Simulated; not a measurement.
# B₂ (singlet): wave-function methods side by side at distance B1–B2 = 3.031 Å, cc-pVTZ, part 2 of 2

Gaussian basis; cc-pVTZ, core rule «outside noble gas», up to 2 orbitals frozen. Earlier steps stand in the parts before.

### 11 CASSCF and NEVPT2, 2 electrons in 2 orbitals

File in.yaml:

```yaml
crystal:
  periodic: [false, false, false]
  atoms:
    - {symbol: B, position_ang: [0.000000, 0.000000, 0.000000]}
    - {symbol: B, position_ang: [0.000000, 0.000000, 3.031000]}
basis:
  gaussian: {orbitals: cc-pVTZ}
correlation: {method: sc_nevpt2, electrons: outside_noble_gas, active_space: {window: {electrons: 2, orbitals: 2}}}
```

Command:

```
$ dft run in.yaml --threads 1 --pin off --events-out ev --progress --plain --max-ram 4096MiB --backend cpu
```

Output:

```text
Functional definition: HF
  name "HF"
  cite "Fock, Z. Phys. 61, 126 (1930) doi:10.1007/BF01340294"
  parent pbe
  exchange = exact_x
  correlation = 0
354 factors; integrals over basis functions are off by at most 9.7e-4 eV
mean field evaluation 1: about -1333.5047 eV, gradient 4.6e0 eV
mean field evaluation 2: about -1333.5041 eV, gradient 4.6e0 eV
mean field evaluation 4: about -1333.7485 eV, gradient 4.5e-1 eV
mean field evaluation 8: about -1333.7495 eV, gradient 4.5e-4 eV
mean field evaluation 16: about -1333.7464 eV, gradient 4.7e-1 eV
mean field -1333.74948222 eV, -49.0143894236 hartree, gradient 4.9e-6 eV, S^2 0.000000; 2 other end points of the search recorded, 0 dependent functions left out; unrestricted orbitals would lower it
reference -1333.74948222 eV, -49.0143894236 hartree; 5, 5 occupied and 55, 55 virtual orbitals, 354 factors
state -1335.18118847 eV, -49.0670036578 hartree
state -1335.18118847 eV, -49.0670036578 hartree; corrected -1337.97543844 eV, -49.1696904502 hartree
Total energy: -1337.97543844 eV, -49.1696904502 hartree
```

It took 0.7 s on 1 thread of AMD EPYC 7R13, shared host.

From the report: 2 determinants; active occupations 1.68, 0.32.

### 12 CASSCF and MRCISD+Q, 6 electrons in 8 orbitals

File in.yaml:

```yaml
crystal:
  periodic: [false, false, false]
  atoms:
    - {symbol: B, position_ang: [0.000000, 0.000000, 0.000000]}
    - {symbol: B, position_ang: [0.000000, 0.000000, 3.031000]}
basis:
  gaussian: {orbitals: cc-pVTZ}
correlation: {method: fic_mrcisd_q, electrons: outside_noble_gas, active_space: {window: {electrons: 6, orbitals: 8}, shells: [{species: B, l: s, shell: 2}, {species: B, l: p, shell: 2}]}}
```

Command:

```
$ dft run in.yaml --threads 2 --pin off --events-out ev --progress --plain --max-ram 24576MiB --backend cuda --devices 0, --max-vram 18GiB
```

Output, shortened:

```text
Functional definition: HF
  name "HF"
  cite "Fock, Z. Phys. 61, 126 (1930) doi:10.1007/BF01340294"
  parent pbe
[...]
676 factors; integrals over basis functions are off by at most 1.3e-7 eV
[...]
mean field -1333.74947990 eV, -49.0143893383 hartree, gradient 5.3e-6 eV, S^2 0.000000; 2 other end points of the search recorded, 0 dependent functions left out; unrestricted orbitals would lower it
reference -1333.74947990 eV, -49.0143893383 hartree; 5, 5 occupied and 55, 55 virtual orbitals, 676 factors
state -1337.19715706 eV, -49.1410891373 hartree
contracted CI cycle   1: correlation 0.00000000 eV, 0.0000000000 hartree, residual 9.70e0 eV
contracted CI cycle   2: correlation -1.75099898 eV, -0.0643480255 hartree, residual 2.39e0 eV
contracted CI cycle   3: correlation -1.84808755 eV, -0.0679159649 hartree, residual 6.17e-1 eV
contracted CI cycle   4: correlation -1.85407233 eV, -0.0681359013 hartree, residual 1.57e-1 eV
contracted CI cycle   5: correlation -1.85449636 eV, -0.0681514841 hartree, residual 4.29e-2 eV
contracted CI cycle   6: correlation -1.85453310 eV, -0.0681528343 hartree, residual 1.43e-2 eV
contracted CI cycle   7: correlation -1.85453713 eV, -0.0681529823 hartree, residual 5.33e-3 eV
contracted CI cycle   8: correlation -1.85453763 eV, -0.0681530008 hartree, residual 1.52e-3 eV
contracted CI cycle   9: correlation -1.85453767 eV, -0.0681530023 hartree, residual 4.42e-4 eV
state -1337.19715706 eV, -49.1410891373 hartree; corrected -1339.14629865 eV, -49.2127187695 hartree
Total energy: -1339.14629865 eV, -49.2127187695 hartree
Checks for a lower state left out: starts, orbital_swaps
```

It took 6 s on 1 × H100 (card shared with other runs) with 2 threads of AMD EPYC 7R13, shared host; peak host memory 0.81 GiB.

From the report: 396 determinants; active occupations 1.90, 1.88, 1.70, 0.28, 0.06, 0.06, 0.06, 0.06.

### 13 CASSCF and NEVPT2, 6 electrons in 8 orbitals

File in.yaml:

```yaml
crystal:
  periodic: [false, false, false]
  atoms:
    - {symbol: B, position_ang: [0.000000, 0.000000, 0.000000]}
    - {symbol: B, position_ang: [0.000000, 0.000000, 3.031000]}
basis:
  gaussian: {orbitals: cc-pVTZ}
correlation: {method: sc_nevpt2, electrons: outside_noble_gas, active_space: {window: {electrons: 6, orbitals: 8}, shells: [{species: B, l: s, shell: 2}, {species: B, l: p, shell: 2}]}}
```

Command:

```
$ dft run in.yaml --threads 1 --pin off --events-out ev --progress --plain --max-ram 4096MiB --backend cpu
```

Output:

```text
Functional definition: HF
  name "HF"
  cite "Fock, Z. Phys. 61, 126 (1930) doi:10.1007/BF01340294"
  parent pbe
  exchange = exact_x
  correlation = 0
676 factors; integrals over basis functions are off by at most 1.3e-7 eV
mean field evaluation 1: about -1333.5047 eV, gradient 4.6e0 eV
mean field evaluation 2: about -1333.5042 eV, gradient 4.6e0 eV
mean field evaluation 4: about -1333.7486 eV, gradient 4.5e-1 eV
mean field evaluation 8: about -1333.7495 eV, gradient 4.5e-4 eV
mean field evaluation 16: about -1333.7428 eV, gradient 8.3e-1 eV
mean field -1333.74947990 eV, -49.0143893383 hartree, gradient 5.0e-6 eV, S^2 0.000000; 2 other end points of the search recorded, 0 dependent functions left out; unrestricted orbitals would lower it
reference -1333.74947990 eV, -49.0143893383 hartree; 5, 5 occupied and 55, 55 virtual orbitals, 676 factors
state -1337.19715706 eV, -49.1410891373 hartree
state -1337.19715706 eV, -49.1410891373 hartree; corrected -1338.61546574 eV, -49.1932110198 hartree
Total energy: -1338.61546574 eV, -49.1932110198 hartree
Checks for a lower state left out: starts, orbital_swaps
```

Wall time 1.2 s (1 thread of AMD EPYC 7R13, shared host).

From the report: 396 determinants; active occupations 1.90, 1.88, 1.70, 0.28, 0.06, 0.06, 0.06, 0.06.

### 14 Full CI

File in.yaml:

```yaml
crystal:
  periodic: [false, false, false]
  atoms:
    - {symbol: B, position_ang: [0.000000, 0.000000, 0.000000]}
    - {symbol: B, position_ang: [0.000000, 0.000000, 3.031000]}
basis:
  gaussian: {orbitals: cc-pVTZ}
correlation: {method: fci, electrons: outside_noble_gas}
```

Command:

```
$ dft run in.yaml --threads 2 --pin off --events-out ev --progress --plain --max-ram 24576MiB --backend cuda --devices 0, --max-vram 18GiB
```

Output, shortened:

```text
Functional definition: HF
  name "HF"
  cite "Fock, Z. Phys. 61, 126 (1930) doi:10.1007/BF01340294"
  parent pbe
[...]
676 factors; integrals over basis functions are off by at most 1.3e-7 eV
[...]
mean field -1333.74947990 eV, -49.0143893383 hartree, gradient 5.3e-6 eV, S^2 0.000000; 2 other end points of the search recorded, 0 dependent functions left out; unrestricted orbitals would lower it
[...]
unrestricted determinant -1335.13481556 eV, -49.0652994849 hartree, S^2 1.0746
2 core orbitals not correlated: weight in the atoms' cores, before any rotation towards them, 1.000 or more for the frozen orbitals, at most 0.000 for the correlated occupied ones
reference -1333.74947990 eV, -49.0143893383 hartree; 3, 3 occupied and 55, 55 virtual orbitals, 676 factors
state -1339.19886213 eV, -49.2146504417 hartree
Total energy: -1339.19886213 eV, -49.2146504417 hartree
```

It took 82 s on 1 × H100 (card shared with other runs) with 2 threads of AMD EPYC 7R13, shared host; peak host memory 1 GiB.

From the report: 119,063,968 determinants, symmetry Ag.

### 15 How many determinants matter

Natural occupations of the FCI state about the gap (report; correlated orbitals 1 to 10): 1.884, 1.863, 1.612, 0.292, 0.077, 0.077, 0.059, 0.059, 0.010, 0.009. The count of effectively unpaired electrons, Σ n²(2 − n)², is 0.82; a single determinant of this spin has 0.

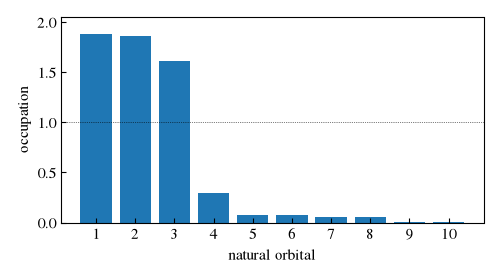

Natural occupations of the FCI state.

### 16 All levels against the top one

The yardstick is full CI for this spin, exact in this basis with these frozen cores. Rows without a time come out of other runs: HF, MP2 and CCSD of CCSD(T), CCSDT of CCSDT(Q), CASSCF and MRCISD of the multireference runs.

Differences are taken before rounding.

```tsv
method	energy from the lowest RHF (kcal/mol)	from FCI (kcal/mol)	time
RHF	0.00	+125.67	
UHF	-31.95	+93.72	1.8 s
RMP2	-83.78	+41.88	
CISD	-105.64	+20.02	1.4 s
RCCSD	-117.34	+8.32	
RCCSD(T)	-124.16	+1.50	2.8 s
BCCD(T)	-124.13	+1.53	3.7 s
RCCSDT	-125.06	+0.60	
RCCSDT(Q)	-125.57	+0.09	13 s
RCCSDTQ	-125.63	+0.03	50 s (GPU)
CASSCF pair	-33.02	+92.65	
NEVPT2 pair	-97.45	+28.21	0.7 s
MRCISD pair	-116.67	+8.99	
MRCISD+Q pair	-127.65	-1.98	9.5 s (GPU)
CASSCF valence	-79.51	+46.16	
NEVPT2 valence	-112.21	+13.45	1.2 s
MRCISD valence	-122.27	+3.39	
MRCISD+Q valence	-124.45	+1.21	6 s (GPU)
FCI	-125.67	0	82 s (GPU)
```

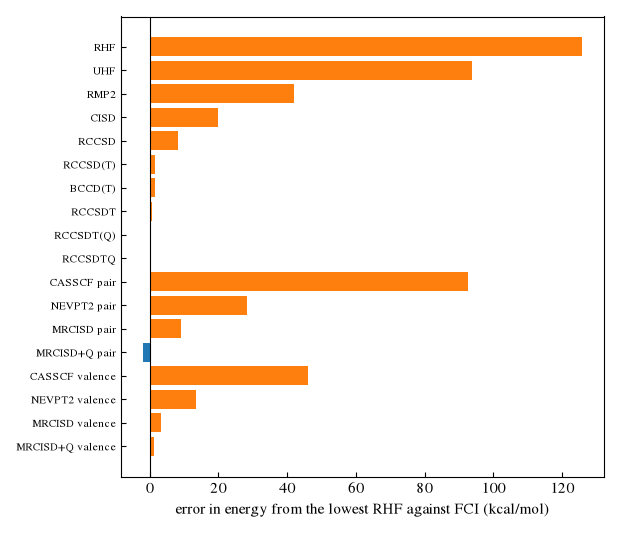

Error of each method against FCI.

Some runs used a GPU and others CPU threads alone; cost is compared among the CPU runs only.

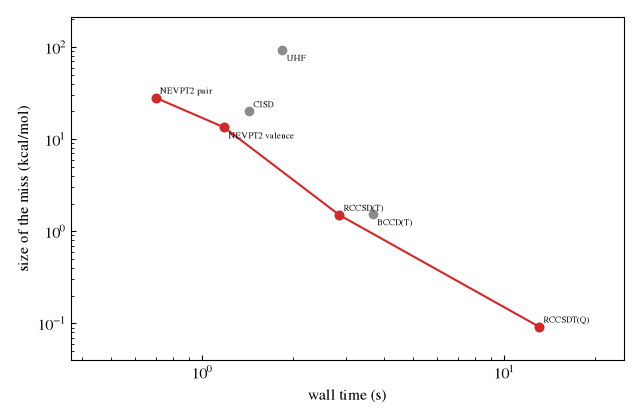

Accuracy for the time spent; red marks the levels that beat every quicker one drawn. Times are from a shared host.

Not comparable, so not listed: CCSD(T) on UHF; CCSDT(Q) on UHF (they don't share determinant, frozen orbitals or solution with the rows shown, or repeat one).

### 17 Results

This closing draws on all 2 parts.

```
                         quantity                       value
         FCI below the RHF energy                  -5.4494 eV
                    RMP2 from FCI             +41.88 kcal/mol
                   RCCSD from FCI              +8.32 kcal/mol
                RCCSD(T) from FCI              +1.50 kcal/mol
               RCCSDT(Q) from FCI              +0.09 kcal/mol
             NEVPT2 pair from FCI             +28.21 kcal/mol
           MRCISD+Q pair from FCI              -1.98 kcal/mol
          NEVPT2 valence from FCI             +13.45 kcal/mol
levels within 1 kcal/mol (43 meV)  RCCSDT, RCCSDT(Q), RCCSDTQ
                    T1 diagnostic                       0.034
   effectively unpaired electrons                        0.82
```

In words: RCCSD(T) lands +1.50 kcal/mol from the yardstick (1.2 % of the correlation energy). MRCISD+Q pair falls below full CI: the +Q correction isn't variational, and the cores differ from full CI's. The occupations show strong static correlation (0.8 unpaired electrons where one determinant has 0). Coupled cluster on one determinant still stays close here. Of the multireference levels listed MRCISD+Q valence comes nearest in total energy (+1.21 kcal/mol), which doesn't show that its space is the better one. These misses are within one basis, not against nature.

For cost: RCCSDT(Q) gets within 0.09 kcal/mol in 13 s; the quickest level in the cost chart, NEVPT2 pair, takes 0.7 s and misses by 28.21 kcal/mol.
